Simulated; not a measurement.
**Molecular dynamics of HfH$_{4}$S$_{2}$O$_{2}$ (part 1 of 2)**

System: HfH$_{4}$S$_{2}$O$_{2}$, SMILES [OH][Hf]([OH])([SH])[SH].
Method: RKS BLYP-d3bj/def2-SVP.

The geometry comes from this level: PBE0-D4/def2-TZVP. Figures and captions count atoms from 1; the log counts them from 0 in places.

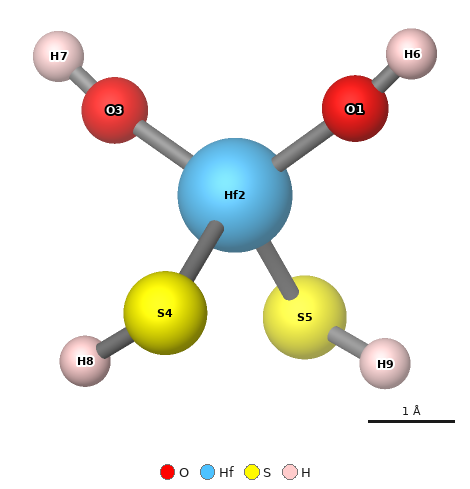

Figure 1. The input geometry (ball-and-stick view, seen on its broad side; atoms are numbered from 1 in the order of the input). Sticks mark near contacts. Bond lengths as drawn: Hf–O 1.90 Å, Hf–S 2.46 Å, H–O 0.95 Å and H–S 1.35 Å.

Summary:

- outcome: finished
- mean temperature over the second half: 700 K
- trajectory: 30 steps, 30 fs
- ensemble: nvt_langevin
- temperature in the input: 1000 K
- time step: 1 fs
- potential energy (last step): −27131.1557 eV
- mean-field energy (last step): −27130.6783 eV
- dispersion energy (last step): −0.4774 eV
- SCF solution under orbital rotations (last step): stable
- largest force (length of the vector) (last step): 3.703 eV/Å
- dipole moment (last step): 2.91 D
- hardware: 4 threads of Arm Neoverse V1, 23 GiB of memory available, shared host
- wall time: 50 s (CPU time 3.2 min)
- peak memory: 0.49 GiB

So short a trajectory is not equilibrated. The logged temperature at the start can lie below the typed one, since it is counted over all degrees of freedom. The temperature stays far from the 1000 K of the thermostat over the second half: the run isn't equilibrated.

Input file:
```yaml
crystal:
  periodic: [false, false, false]
  atoms:
    - {symbol: O, position_ang: [-0.956216, 0.781429, -1.564490]}
    - {symbol: Hf, position_ang: [0.066281, 0.039030, -0.140622]}
    - {symbol: O, position_ang: [1.921539, -0.212489, -0.485029]}
    - {symbol: S, position_ang: [-1.053002, -2.095784, 0.346743]}
    - {symbol: S, position_ang: [0.019938, 1.487240, 1.846485]}
    - {symbol: H, position_ang: [-1.294743, 1.247955, -2.322056]}
    - {symbol: H, position_ang: [2.787779, -0.368537, -0.847558]}
    - {symbol: H, position_ang: [-0.165002, -2.391045, 1.315220]}
    - {symbol: H, position_ang: [-1.326555, 1.512212, 1.851307]}
basis:
  gaussian: {orbitals: def2-SVP}
hamiltonian: {xc: {name: BLYP}, dispersion: d3bj}
md: {timestep: 1 fs, n_steps: 30, ensemble: nvt_langevin, temperature: 1000, initial_velocities: maxwell_boltzmann, friction: 0.01, seed: 305}
```

Launch command:
```bash
dft run in.yaml --threads 4 --pin off --events-out ev --progress --plain --max-ram 10444MiB
```

What the program printed:
```
Functional definition: BLYP
  name "BLYP"
  cite "Becke, Phys. Rev. A 38, 3098 (1988) doi:10.1103/PhysRevA.38.3098"
  cite "Lee, Yang & Parr, Phys. Rev. B 37, 785 (1988) doi:10.1103/PhysRevB.37.785"
  parameter beta = 0.0042
  parameter a = 0.04918
  parameter b = 0.132
  parameter c = 0.2533
  parameter d = 0.349
  exchange = b88_x(beta = beta)
  correlation = lyp_c(a = a, b = b, c = c, d = d)
1242 factors; their error is unknown
mean field evaluation 1: about -27117.3517 eV, gradient 8.9e1 eV
mean field evaluation 2: about -26963.7305 eV, gradient 2.7e2 eV
mean field evaluation 4: about -27131.0528 eV, gradient 1.5e1 eV
mean field evaluation 8: about -27131.6840 eV, gradient 1.3e-1 eV
mean field evaluation 16: about -27131.5877 eV, gradient 1.6e-3 eV
mean field -27131.58767010 eV, -997.0674564255 hartree, gradient 2.7e-5 eV, S^2 0.000000; 0 other end points of the search recorded, 0 dependent functions left out
the calculation of the forces begins
reference -27131.58812414 eV, -997.0674731112 hartree; 32, 32 occupied and 84, 84 virtual orbitals, 1242 factors
md step     0: t =     0.00 fs  T =   888.9 K  F+E_penalty+E_count = -27132.07918160 eV  E_kin = 1.034080 eV  (31 SCF iters)
these checks for a lower state are left out or cut short: starts, cluster_reference, orbital_swaps, neighbouring_geometries, increment
1242 factors; their error is unknown
mean field -27131.53713505 eV, -997.0655992967 hartree, gradient 1.5e-5 eV, S^2 0.000000; 0 other end points of the search recorded, 0 dependent functions left out
the calculation of the forces begins
reference -27131.53759074 eV, -997.0656160431 hartree; 32, 32 occupied and 84, 84 virtual orbitals, 1242 factors
md step     1: t =     1.00 fs  T =   937.3 K  F+E_penalty+E_count = -27132.02701608 eV  E_kin = 1.090385 eV  (32 SCF iters, 3 dispersion substeps)
[... from here on the SCF iterations and repeated set-up lines of each step are left out, up to the last step ...]
md step     2: t =     2.00 fs  T =   866.0 K  F+E_penalty+E_count = -27131.84448031 eV  E_kin = 1.007423 eV  (32 SCF iters, 3 dispersion substeps)
md step     3: t =     3.00 fs  T =   826.3 K  F+E_penalty+E_count = -27131.74968410 eV  E_kin = 0.961250 eV  (32 SCF iters, 3 dispersion substeps)
md step     4: t =     4.00 fs  T =   924.0 K  F+E_penalty+E_count = -27131.81702403 eV  E_kin = 1.074906 eV  (32 SCF iters, 3 dispersion substeps)
md step     5: t =     5.00 fs  T =  1040.8 K  F+E_penalty+E_count = -27131.93942367 eV  E_kin = 1.210829 eV  (31 SCF iters, 3 dispersion substeps)
md step     6: t =     6.00 fs  T =   935.1 K  F+E_penalty+E_count = -27131.84205701 eV  E_kin = 1.087863 eV  (31 SCF iters, 3 dispersion substeps)
md step     7: t =     7.00 fs  T =   882.8 K  F+E_penalty+E_count = -27131.70367104 eV  E_kin = 1.026976 eV  (31 SCF iters, 3 dispersion substeps)
md step     8: t =     8.00 fs  T =  1007.0 K  F+E_penalty+E_count = -27131.91730804 eV  E_kin = 1.171435 eV  (31 SCF iters, 3 dispersion substeps)
md step     9: t =     9.00 fs  T =  1030.3 K  F+E_penalty+E_count = -27131.94045479 eV  E_kin = 1.198573 eV  (32 SCF iters, 3 dispersion substeps)
md step    10: t =    10.00 fs  T =   915.7 K  F+E_penalty+E_count = -27131.67196882 eV  E_kin = 1.065292 eV  (32 SCF iters, 3 dispersion substeps)
md step    11: t =    11.00 fs  T =   716.8 K  F+E_penalty+E_count = -27131.42853718 eV  E_kin = 0.833875 eV  (31 SCF iters, 3 dispersion substeps)
md step    12: t =    12.00 fs  T =   643.6 K  F+E_penalty+E_count = -27131.40187464 eV  E_kin = 0.748703 eV  (33 SCF iters, 3 dispersion substeps)
md step    13: t =    13.00 fs  T =   765.6 K  F+E_penalty+E_count = -27131.56947512 eV  E_kin = 0.890672 eV  (31 SCF iters, 3 dispersion substeps)
md step    14: t =    14.00 fs  T =   932.8 K  F+E_penalty+E_count = -27131.73924664 eV  E_kin = 1.085110 eV  (31 SCF iters, 3 dispersion substeps)
md step    15: t =    15.00 fs  T =   784.7 K  F+E_penalty+E_count = -27131.60145349 eV  E_kin = 0.912885 eV  (32 SCF iters, 3 dispersion substeps)
md step    16: t =    16.00 fs  T =   596.8 K  F+E_penalty+E_count = -27131.33705752 eV  E_kin = 0.694287 eV  (32 SCF iters, 3 dispersion substeps)
md step    17: t =    17.00 fs  T =   652.9 K  F+E_penalty+E_count = -27131.39238021 eV  E_kin = 0.759509 eV  (32 SCF iters, 3 dispersion substeps)
md step    18: t =    18.00 fs  T =   780.9 K  F+E_penalty+E_count = -27131.46410379 eV  E_kin = 0.908398 eV  (32 SCF iters, 3 dispersion substeps)
md step    19: t =    19.00 fs  T =   682.5 K  F+E_penalty+E_count = -27131.36412159 eV  E_kin = 0.793952 eV  (34 SCF iters, 3 dispersion substeps)
md step    20: t =    20.00 fs  T =   622.4 K  F+E_penalty+E_count = -27131.27322000 eV  E_kin = 0.724040 eV  (32 SCF iters, 3 dispersion substeps)
md step    21: t =    21.00 fs  T =   628.6 K  F+E_penalty+E_count = -27131.31479214 eV  E_kin = 0.731302 eV  (32 SCF iters, 3 dispersion substeps)
md step    22: t =    22.00 fs  T =   808.7 K  F+E_penalty+E_count = -27131.46022525 eV  E_kin = 0.940827 eV  (32 SCF iters, 3 dispersion substeps)
md step    23: t =    23.00 fs  T =   876.1 K  F+E_penalty+E_count = -27131.52833546 eV  E_kin = 1.019190 eV  (32 SCF iters, 3 dispersion substeps)
md step    24: t =    24.00 fs  T =   718.4 K  F+E_penalty+E_count = -27131.33781058 eV  E_kin = 0.835793 eV  (32 SCF iters, 3 dispersion substeps)
md step    25: t =    25.00 fs  T =   619.0 K  F+E_penalty+E_count = -27131.15313385 eV  E_kin = 0.720147 eV  (32 SCF iters, 3 dispersion substeps)
md step    26: t =    26.00 fs  T =   744.0 K  F+E_penalty+E_count = -27131.38265888 eV  E_kin = 0.865507 eV  (32 SCF iters, 3 dispersion substeps)
md step    27: t =    27.00 fs  T =   815.0 K  F+E_penalty+E_count = -27131.54461872 eV  E_kin = 0.948092 eV  (32 SCF iters, 3 dispersion substeps)
md step    28: t =    28.00 fs  T =   761.6 K  F+E_penalty+E_count = -27131.43248065 eV  E_kin = 0.886023 eV  (32 SCF iters, 3 dispersion substeps)
md step    29: t =    29.00 fs  T =   599.1 K  F+E_penalty+E_count = -27131.23609739 eV  E_kin = 0.697011 eV  (32 SCF iters, 3 dispersion substeps)
these checks for a lower state are left out or cut short: starts, cluster_reference, orbital_swaps, neighbouring_geometries, increment
1242 factors; their error is unknown
mean field -27130.67787494 eV, -997.0340220700 hartree, gradient 1.5e-5 eV, S^2 0.000000; 0 other end points of the search recorded, 0 dependent functions left out
the calculation of the forces begins
reference -27130.67833165 eV, -997.0340388537 hartree; 32, 32 occupied and 84, 84 virtual orbitals, 1242 factors
1242 factors; their error is unknown
mean field evaluation 256: about -27116.1008 eV, gradient 8.8e1 eV
mean field -27130.67787494 eV, -997.0340220700 hartree, gradient 1.5e-5 eV, S^2 0.000000; 1 other end points of the search recorded, 0 dependent functions left out
the calculation of the forces begins
reference -27130.67833165 eV, -997.0340388537 hartree; 32, 32 occupied and 84, 84 virtual orbitals, 1242 factors
md step    30: t =    30.00 fs  T =   506.2 K  F+E_penalty+E_count = -27131.15526106 eV  E_kin = 0.588836 eV  (33 SCF iters, 3 dispersion substeps)
```

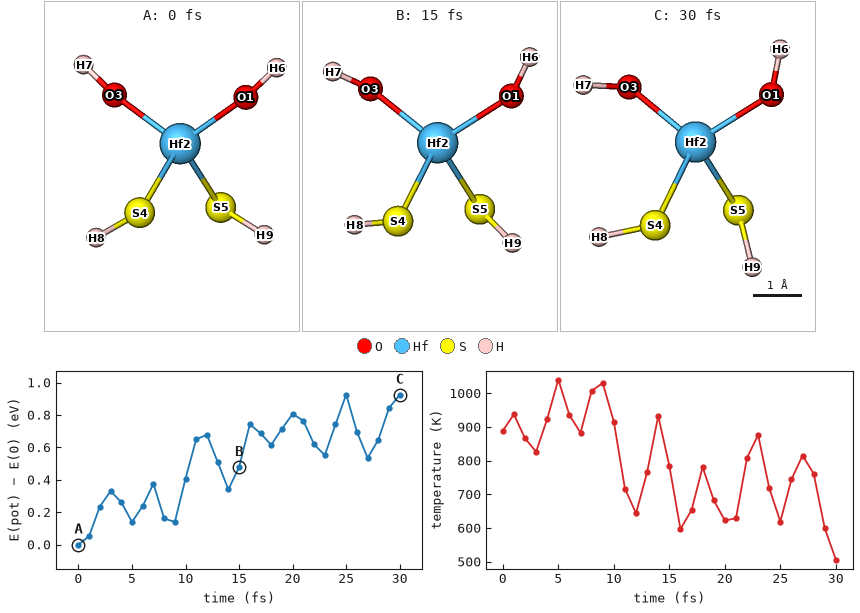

Figure 2. Frames of the molecular dynamics (ball-and-stick, seen on its broad side) above the curves, on which the letters mark them. The trajectory kept here has 31 frames over 30 fs. The temperature starts at 889 K, ranges from 506 to 1041 K and averages 700 K over the second half. The potential energy ends 0.924 eV above its first value. After an unweighted best fit of the last frame on the first, the root-mean-square displacement is 0.43 Å.

```
Total energy: -27131.15571777 eV, -997.0515824702 hartree
Atom 0 at    -0.994919     1.142688    -1.451204 Å, force     0.488136    -0.427535    -0.497322 eV/Å
Atom 1 at     0.077353     0.063554    -0.192046 Å, force     0.350461    -0.383595     0.514505 eV/Å
Atom 2 at     2.057669    -0.008563    -0.678050 Å, force    -0.266596    -3.534076    -0.445766 eV/Å
Atom 3 at    -1.053583    -2.200699     0.578571 Å, force     1.595862     0.670461    -0.043571 eV/Å
Atom 4 at    -0.035768     1.455539     1.873580 Å, force    -1.180803    -0.824651     0.822170 eV/Å
Atom 5 at    -0.825279     1.476195    -2.366027 Å, force    -0.185484    -0.140564     0.607981 eV/Å
Atom 6 at     2.460862    -1.007950    -0.883251 Å, force    -1.196025     3.436043     0.688662 eV/Å
Atom 7 at     0.142776    -2.621499     1.246885 Å, force    -1.052536     0.460232    -0.599921 eV/Å
Atom 8 at    -1.174273     0.807418     2.537262 Å, force     1.446984     0.743685    -1.046738 eV/Å
Dipole moment:     0.230613    -0.247217    -0.503474 e Å
```

Trajectory as extended XYZ (Å, eV, eV/Å), 31 frames, from step=0 to step=30:
```
9
Properties=species:S:1:pos:R:3:forces:R:3 step=0 time_fs=0.0 energy=-27132.07918 temperature=888.9
O    -0.9562    0.7814   -1.5645   -0.1517  -0.0773   0.0490
Hf    0.0663    0.0390   -0.1406   -0.1599  -0.0923   0.3369
O     1.9215   -0.2125   -0.4850    0.0501   0.0165   0.1690
S    -1.0530   -2.0958    0.3467   -0.5020  -0.2034  -0.2680
S     0.0199    1.4872    1.8465    0.4838   0.1922   0.3058
H    -1.2947    1.2480   -2.3221   -0.3272   0.4167  -0.6805
H     2.7878   -0.3685   -0.8476    0.7929  -0.1425  -0.3079
H    -0.1650   -2.3910    1.3152    0.3308  -0.1407   0.3737
H    -1.3266    1.5122    1.8513   -0.5170   0.0308   0.0219
9
Properties=species:S:1:pos:R:3:forces:R:3 step=1 time_fs=1.0 energy=-27132.02702 temperature=937.3
O    -0.9584    0.7917   -1.5595   -0.3137   0.1324  -0.3132
Hf    0.0669    0.0391   -0.1417   -0.1099  -0.1675   0.3157
O     1.9269   -0.2013   -0.4890    2.9369  -0.6171  -1.0851
S    -1.0566   -2.1044    0.3547    0.0201  -0.2210   0.1728
S     0.0156    1.4870    1.8470   -0.1418   0.1874   0.2887
H    -1.2925    1.2425   -2.3394   -0.1476   0.1797  -0.2894
H     2.8511   -0.4052   -0.8896   -2.2340   0.4994   0.9768
H    -0.1211   -2.3745    1.3246   -0.1193  -0.0162  -0.0902
H    -1.3569    1.4957    1.8404    0.1094   0.0230   0.0238
9
Properties=species:S:1:pos:R:3:forces:R:3 step=2 time_fs=2.0 energy=-27131.84448 temperature=866.0
O    -0.9613    0.8032   -1.5551   -0.5010   0.3754  -0.7866
Hf    0.0676    0.0391   -0.1427   -0.0549  -0.2398   0.2575
O     1.9341   -0.1907   -0.4941    3.9655  -0.9906  -1.6133
S    -1.0612   -2.1135    0.3634    0.5592  -0.1960   0.5768
S     0.0111    1.4869    1.8472   -0.7074   0.1652   0.2629
H    -1.2951    1.2397   -2.3587    0.0835  -0.1110   0.2505
H     2.8918   -0.4361   -0.9233   -3.4413   0.8883   1.5410
H    -0.0750   -2.3584    1.3347   -0.5813   0.0775  -0.5217
H    -1.3882    1.4759    1.8308    0.6777   0.0309   0.0329
9
Properties=species:S:1:pos:R:3:forces:R:3 step=3 time_fs=3.0 energy=-27131.74968 temperature=826.3
O    -0.9649    0.8151   -1.5501   -0.6531   0.5664  -1.2141
Hf    0.0685    0.0391   -0.1439    0.0283  -0.3108   0.1993
O     1.9436   -0.1799   -0.5006    3.8862  -1.1461  -1.7001
S    -1.0663   -2.1228    0.3727    0.9994  -0.1119   0.8395
S     0.0074    1.4873    1.8469   -1.1219   0.1232   0.2324
H    -1.2982    1.2407   -2.3749    0.2861  -0.3532   0.7502
H     2.8966   -0.4598   -0.9442   -3.5793   1.0605   1.6646
H    -0.0324   -2.3417    1.3400   -0.9408   0.1175  -0.8141
H    -1.4141    1.4529    1.8257    1.0952   0.0544   0.0422
9
Properties=species:S:1:pos:R:3:forces:R:3 step=4 time_fs=4.0 energy=-27131.81702 temperature=924.0
O    -0.9701    0.8266   -1.5450   -0.7066   0.6429  -1.4522
Hf    0.0693    0.0392   -0.1451    0.1417  -0.3618   0.1346
O     1.9553   -0.1677   -0.5084    2.8612  -1.0352  -1.3700
S    -1.0706   -2.1319    0.3822    1.3000   0.0165   0.9521
S     0.0048    1.4876    1.8469   -1.3839   0.0645   0.1942
H    -1.2974    1.2412   -2.3877    0.4008  -0.4864   1.0710
H     2.8636   -0.4718   -0.9485   -2.8084   0.9608   1.3710
H     0.0015   -2.3231    1.3394   -1.1603   0.1087  -0.9545
H    -1.4317    1.4271    1.8213    1.3555   0.0899   0.0538
9
Properties=species:S:1:pos:R:3:forces:R:3 step=5 time_fs=5.0 energy=-27131.93942 temperature=1040.8
O    -0.9770    0.8380   -1.5412   -0.5970   0.5341  -1.3319
Hf    0.0701    0.0394   -0.1467    0.2847  -0.3731   0.0412
O     1.9698   -0.1559   -0.5172    0.2730  -0.3203  -0.2624
S    -1.0739   -2.1406    0.3919    1.4413   0.1723   0.9219
S     0.0025    1.4876    1.8475   -1.5003  -0.0062   0.1455
H    -1.2932    1.2384   -2.3944    0.3794  -0.4539   1.0660
H     2.7974   -0.4756   -0.9384   -0.5251   0.2513   0.3040
H     0.0230   -2.3046    1.3318   -1.2225   0.0663  -0.9504
H    -1.4402    1.3997    1.8178    1.4666   0.1295   0.0661
9
Properties=species:S:1:pos:R:3:forces:R:3 step=6 time_fs=6.0 energy=-27131.84206 temperature=935.1
O    -0.9846    0.8499   -1.5389   -0.3180   0.2270  -0.7694
Hf    0.0708    0.0396   -0.1484    0.3916  -0.3432  -0.0699
O     1.9846   -0.1448   -0.5253   -3.8776   1.3405   1.7951
S    -1.0767   -2.1487    0.4017    1.3995   0.3535   0.7300
S    -0.0001    1.4874    1.8489   -1.4270  -0.0739   0.0951
H    -1.2881    1.2343   -2.3911    0.2110  -0.2382   0.6434
H     2.7261   -0.4806   -0.9233    3.3335  -1.4142  -1.7158
H     0.0349   -2.2843    1.3091   -1.1007  -0.0097  -0.7795
H    -1.4365    1.3738    1.8198    1.3877   0.1581   0.0711
9
Properties=species:S:1:pos:R:3:forces:R:3 step=7 time_fs=7.0 energy=-27131.70367 temperature=882.8
O    -0.9916    0.8614   -1.5374    0.0069  -0.1372  -0.0399
Hf    0.0715    0.0397   -0.1501    0.4122  -0.2970  -0.1700
O     1.9968   -0.1324   -0.5310   -6.1179   2.6605   3.0620
S    -1.0793   -2.1568    0.4119    1.1490   0.5479   0.3816
S    -0.0038    1.4872    1.8504   -1.1431  -0.1187   0.0541
H    -1.2780    1.2283   -2.3869   -0.0063   0.0391   0.0435
H     2.6858   -0.5028   -0.9232    5.3716  -2.7483  -2.9572
H     0.0377   -2.2604    1.2739   -0.7695  -0.1125  -0.4451
H    -1.4208    1.3488    1.8259    1.0972   0.1662   0.0710
9
Properties=species:S:1:pos:R:3:forces:R:3 step=8 time_fs=8.0 energy=-27131.91731 temperature=1007.0
O    -0.9970    0.8718   -1.5362    0.2036  -0.3643   0.4310
Hf    0.0720    0.0399   -0.1519    0.4035  -0.2707  -0.2337
O     2.0057   -0.1187   -0.5353   -3.3739   1.3426   1.5289
S    -1.0812   -2.1649    0.4226    0.6592   0.7254  -0.1020
S    -0.0079    1.4877    1.8516   -0.6158  -0.1240   0.0174
H    -1.2624    1.2220   -2.3905   -0.1274   0.2024  -0.3390
H     2.6988   -0.5552   -0.9490    2.4984  -1.4372  -1.4020
H     0.0293   -2.2395    1.2371   -0.2086  -0.2134   0.0273
H    -1.3939    1.3254    1.8334    0.5610   0.1392   0.0722
```
